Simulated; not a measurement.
**NH2O (quartet): one geometry, many settings at distance O1–H3 along a hydrogen transfer = 0.994 Å**

Aim: run NH2O (quartet) at one geometry under a spread of methods and options, and see what each costs and gives.

The runs use an electronic-structure code, Gaussian basis; the settings change from run to run.

6 further runs of the same task are left out: 6 that didn't finish.

### Step 1. The geometry

The geometry derives from fragments relaxed apart (PBE0/def2-TZVP) and kept rigid, so it is no stationary point. A hydrogen atom is moved between rigid fragments.

4 atoms, charge 0, spin multiplicity 4.

Atoms are counted from 1 here; the program's logs count them from 0.

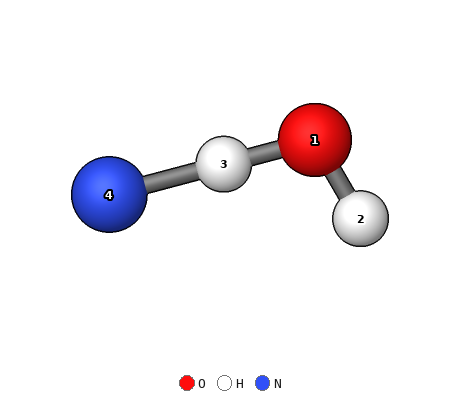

The structure; oxygen red, hydrogen white, nitrogen blue; atoms are numbered from 1 in the order of the file.

### Step 2. CCSD on UHF/6-31G*

Contents of in.yaml:

```yaml
crystal:
  periodic: [false, false, false]
  atoms:
    - {symbol: O, position_ang: [-1.003674, -0.029165, 0.000000]}
    - {symbol: H, position_ang: [-1.252983, 0.897410, 0.000000]}
    - {symbol: H, position_ang: [-0.009674, -0.029165, 0.000000]}
    - {symbol: N, position_ang: [1.237326, -0.029165, 0.000000]}
basis:
  gaussian: {orbitals: "6-31G*"}
magnetization: {spin_polarized: true, initial_magnetization: 3}
hamiltonian: {pseudopotentials: {relativity: none}}
correlation: {method: ccsd, electrons: outside_noble_gas}
output: {forces: true}
```

Started as:

```bash
$ dft run in.yaml --threads 1 --pin off --events-out ev --progress --plain --max-ram 2393MiB
```

What it wrote:

```text
Functional definition: HF
  name "HF"
  cite "Fock, Z. Phys. 61, 126 (1930) doi:10.1007/BF01340294"
  parent pbe
  exchange = exact_x
  correlation = 0
324 factors; integrals over basis functions are off by at most 7.6e-4 eV
mean field evaluation 1: about -3544.3884 eV, gradient 2.2e1 eV
mean field evaluation 2: about -3544.4008 eV, gradient 2.2e1 eV
mean field evaluation 4: about -3546.5384 eV, gradient 2.8e0 eV
mean field evaluation 8: about -3546.6239 eV, gradient 1.8e-1 eV
mean field evaluation 16: about -3545.9433 eV, gradient 1.2e1 eV
mean field evaluation 32: about -3542.9944 eV, gradient 1.5e-1 eV
mean field -3546.62470298 eV, -130.3360538458 hartree, gradient 3.5e-6 eV, S^2 3.764318; 0 other end points of the search recorded, 0 dependent functions left out
2 core orbitals not correlated: weight in the atoms' cores, before any rotation towards them, 1.000 or more for the frozen orbitals, at most 0.000 for the correlated occupied ones
reference -3546.62470298 eV, -130.3360538458 hartree; 8, 5 occupied and 24, 27 virtual orbitals, 324 factors
second order -7.30573143 eV of doubles, -0.00000000 eV of singles
cycle   1  -7.71645337 eV  change   -4.1e-1 eV  update   5.6e-2
cycle   2  -7.91884803 eV  change   -2.0e-1 eV  update   1.8e-2
cycle   3  -7.96656398 eV  change   -4.8e-2 eV  update   1.2e-2
cycle   4  -7.97000701 eV  change   -3.4e-3 eV  update   5.6e-3
cycle   5  -7.96934689 eV  change    6.6e-4 eV  update   3.2e-3
cycle   6  -7.96984164 eV  change   -4.9e-4 eV  update   1.2e-3
cycle   7  -7.96970455 eV  change    1.4e-4 eV  update   3.3e-4
cycle   8  -7.96974397 eV  change   -3.9e-5 eV  update   1.5e-4
cycle   9  -7.96975907 eV  change   -1.5e-5 eV  update   6.9e-5
cycle  10  -7.96973927 eV  change    2.0e-5 eV  update   3.1e-5
cycle  11  -7.96974918 eV  change   -9.9e-6 eV  update   1.6e-5
cycle  12  -7.96974871 eV  change    4.7e-7 eV  update   6.1e-6
cycle  13  -7.96974967 eV  change   -9.7e-7 eV  update   2.4e-6
the calculation of the forces begins
Total energy: -3554.59445265 eV, -130.6289367443 hartree
Atom 0 at    -1.003674    -0.029165     0.000000 Å, force    -1.621574    -0.605545     0.000000 eV/Å
Atom 1 at    -1.252983     0.897410     0.000000 Å, force    -0.168535     0.616787     0.000000 eV/Å
Atom 2 at    -0.009674    -0.029165     0.000000 Å, force    -2.602268    -0.018290     0.000000 eV/Å
Atom 3 at     1.237326    -0.029165     0.000000 Å, force     4.392376     0.007048    -0.000000 eV/Å
Dipole moment:     0.257350     0.347857     0.000000 e Å
```

It took 2.3 s on 1 thread of Intel Xeon Platinum 8259CL at 2.50GHz, shared host.

From the report: ⟨S²⟩ of the determinant 3.764 (pure quartet: 3.75); correlation -7.9697 eV; T1 0.014; largest double amplitude 0.05.

### Step 3. BCCD on ROHF/cc-pVDZ

Contents of in.yaml:

```yaml
crystal:
  periodic: [false, false, false]
  atoms:
    - {symbol: O, position_ang: [-1.003674, -0.029165, 0.000000]}
    - {symbol: H, position_ang: [-1.252983, 0.897410, 0.000000]}
    - {symbol: H, position_ang: [-0.009674, -0.029165, 0.000000]}
    - {symbol: N, position_ang: [1.237326, -0.029165, 0.000000]}
basis:
  gaussian: {orbitals: cc-pVDZ}
magnetization: {spin_polarized: false, initial_magnetization: 3}
correlation: {method: bccd, electrons: valence, diis_vectors: 12}
accuracy: high
scf: {lower_state_search: light}
```

Launched as before.

What it wrote:

```text
Functional definition: HF
  name "HF"
  cite "Fock, Z. Phys. 61, 126 (1930) doi:10.1007/BF01340294"
  parent pbe
  exchange = exact_x
  correlation = 0
746 factors; integrals over basis functions are off by at most 3.4e-9 eV
mean field evaluation 1: about -3544.4061 eV, gradient 3.2e1 eV
mean field evaluation 2: about -3544.4253 eV, gradient 3.2e1 eV
mean field evaluation 4: about -3546.9613 eV, gradient 5.0e0 eV
mean field evaluation 8: about -3547.1021 eV, gradient 5.8e-1 eV
mean field evaluation 16: about -3547.1048 eV, gradient 6.3e-7 eV
mean field evaluation 32: about -3543.4294 eV, gradient 3.5e-1 eV
mean field -3547.10479780 eV, -130.3536970053 hartree, gradient 2.9e-8 eV, S^2 3.750000; 0 other end points of the search recorded, 0 dependent functions left out
2 core orbitals not correlated: weight in the atoms' cores, before any rotation towards them, 1.000 or more for the frozen orbitals, at most 0.000 for the correlated occupied ones
reference -3547.10479780 eV, -130.3536970053 hartree; 8, 5 occupied and 28, 31 virtual orbitals, 746 factors
second order -7.82598312 eV of doubles, -0.09370551 eV of singles
cycle   1  -8.37624620 eV  change   -4.5e-1 eV  update   6.2e-2
cycle   2  -8.57688559 eV  change   -2.0e-1 eV  update   2.1e-2
cycle   3  -8.62535716 eV  change   -4.8e-2 eV  update   1.7e-2
cycle   4  -8.61937734 eV  change    6.0e-3 eV  update   8.7e-3
cycle   5  -8.61233082 eV  change    7.0e-3 eV  update   3.8e-3
cycle   6  -8.61102647 eV  change    1.3e-3 eV  update   1.1e-3
cycle   7  -8.61072023 eV  change    3.1e-4 eV  update   3.5e-4
cycle   8  -8.61081210 eV  change   -9.2e-5 eV  update   1.6e-4
cycle   9  -8.61082486 eV  change   -1.3e-5 eV  update   5.7e-5
cycle  10  -8.61083966 eV  change   -1.5e-5 eV  update   2.2e-5
cycle  11  -8.61084773 eV  change   -8.1e-6 eV  update   1.0e-5
cycle  12  -8.61084943 eV  change   -1.7e-6 eV  update   5.0e-6
cycle  13  -8.61084749 eV  change    1.9e-6 eV  update   2.2e-6
cycle  14  -8.61084732 eV  change    1.7e-7 eV  update   1.1e-6
cycle  15  -8.61084800 eV  change   -6.8e-7 eV  update   4.6e-7
cycle  16  -8.61084791 eV  change    9.2e-8 eV  update   1.7e-7
cycle  17  -8.61084796 eV  change   -5.4e-8 eV  update   6.1e-8
cycle  18  -8.61084793 eV  change    3.3e-8 eV  update   2.6e-8
cycle  19  -8.61084769 eV  change    2.5e-7 eV  update   6.2e-8
cycle  20  -8.61084767 eV  change    1.9e-8 eV  update   1.8e-8
cycle  21  -8.61084766 eV  change    1.0e-8 eV  update   6.4e-9
cycle  22  -8.61084766 eV  change   9.0e-10 eV  update   3.1e-9
cycle  23  -8.61084766 eV  change  -4.5e-10 eV  update   1.5e-9
Total energy: -3555.71564546 eV, -130.6701398200 hartree
```

Run time: 3.3 s. Hardware: 1 thread of Intel Xeon Platinum 8259CL at 2.50GHz, shared host.

From the report: correlation -8.6108 eV; largest double amplitude 0.04.

### Step 4. CCSDT on ROHF/6-31G

Changes to in.yaml since step 3:

```diff
@@ -8,6 +8,5 @@
 basis:
-  gaussian: {orbitals: cc-pVDZ}
+  gaussian: {orbitals: 6-31G}
 magnetization: {spin_polarized: false, initial_magnetization: 3}
-correlation: {method: bccd, electrons: valence, diis_vectors: 12}
-accuracy: high
-scf: {lower_state_search: light}
+correlation: {method: ccsdt, electrons: valence}
+scf: {lower_state_search: off}
```

The command is unchanged.

What it wrote:

```text
Functional definition: HF
  name "HF"
  cite "Fock, Z. Phys. 61, 126 (1930) doi:10.1007/BF01340294"
  parent pbe
  exchange = exact_x
  correlation = 0
these checks for a lower state are left out or cut short: stability, starts, cluster_reference, orbital_swaps, neighbouring_geometries, increment
441 factors; integrals over basis functions are off by at most 3.1e-8 eV
mean field evaluation 1: about -3543.0324 eV, gradient 3.1e1 eV
mean field evaluation 2: about -3543.0531 eV, gradient 3.1e1 eV
mean field evaluation 4: about -3545.5538 eV, gradient 4.7e0 eV
mean field evaluation 8: about -3545.6825 eV, gradient 6.3e-1 eV
mean field evaluation 16: about -3545.6856 eV, gradient 2.5e-6 eV
mean field -3545.68557683 eV, -130.3015415963 hartree, gradient 2.5e-6 eV, S^2 3.750000; 0 other end points of the search recorded, 0 dependent functions left out
2 core orbitals not correlated: weight in the atoms' cores, before any rotation towards them, 1.000 or more for the frozen orbitals, at most 0.000 for the correlated occupied ones
reference -3545.68557683 eV, -130.3015415963 hartree; 8, 5 occupied and 12, 15 virtual orbitals, 441 factors
second order -4.44421824 eV of doubles, -0.09635456 eV of singles
cycle   1  -4.72992514 eV  change   -1.9e-1 eV  update   6.3e-2
cycle   2  -4.93857602 eV  change   -2.1e-1 eV  update   2.5e-2
cycle   3  -5.02981980 eV  change   -9.1e-2 eV  update   2.0e-2
cycle   4  -5.03981398 eV  change   -1.0e-2 eV  update   8.9e-3
cycle   5  -5.03621545 eV  change    3.6e-3 eV  update   5.6e-3
cycle   6  -5.03753079 eV  change   -1.3e-3 eV  update   2.2e-3
cycle   7  -5.03789486 eV  change   -3.6e-4 eV  update   1.0e-3
cycle   8  -5.03770993 eV  change    1.8e-4 eV  update   5.7e-4
cycle   9  -5.03775459 eV  change   -4.5e-5 eV  update   2.8e-4
cycle  10  -5.03787693 eV  change   -1.2e-4 eV  update   1.5e-4
cycle  11  -5.03781130 eV  change    6.6e-5 eV  update   7.5e-5
cycle  12  -5.03782309 eV  change   -1.2e-5 eV  update   3.7e-5
cycle  13  -5.03783960 eV  change   -1.7e-5 eV  update   1.6e-5
cycle  14  -5.03784379 eV  change   -4.2e-6 eV  update   6.8e-6
cycle  15  -5.03784737 eV  change   -3.6e-6 eV  update   3.3e-6
cycle  16  -5.03784851 eV  change   -1.1e-6 eV  update   1.4e-6
cycle  17  -5.03784872 eV  change   -2.0e-7 eV  update   9.3e-7
Total energy: -3550.72342554 eV, -130.4866791218 hartree
Checks for a lower state left out: stability, starts, cluster_reference, orbital_swaps, neighbouring_geometries, increment
```

Run time: 3 s. Hardware: 1 thread of Intel Xeon Platinum 8259CL at 2.50GHz, shared host.

From the report: correlation -5.0378 eV; T1 0.024; largest double amplitude 0.05.

### Step 5. All runs side by side

Where basis and cores are those of an earlier UCCSDT(Q)/cc-pVDZ run (-3555.9065 eV), and the state is the same kind, the miss against it is given.

```csv
level,correlated,functions,energy (eV),from UCCSDT(Q) (meV),time
CCSD on UHF/6-31G*,outside noble gas,34,-3554.5945,,2.3 s
BCCD on ROHF/cc-pVDZ,valence,38,-3555.7156,190.9,3.3 s
CCSDT on ROHF/6-31G,valence,22,-3550.7234,,3 s
```

### Step 6. Summary of results

| quantity | value |
| --- | --- |
| runs | 3 |
| quickest | CCSD on UHF/6-31G*, 2.3 s |
| slowest | BCCD on ROHF/cc-pVDZ, 3.3 s |

In words: Total energies in different bases, with other cores or another treatment of relativity can't be set against each other. The times lie within a factor of two.
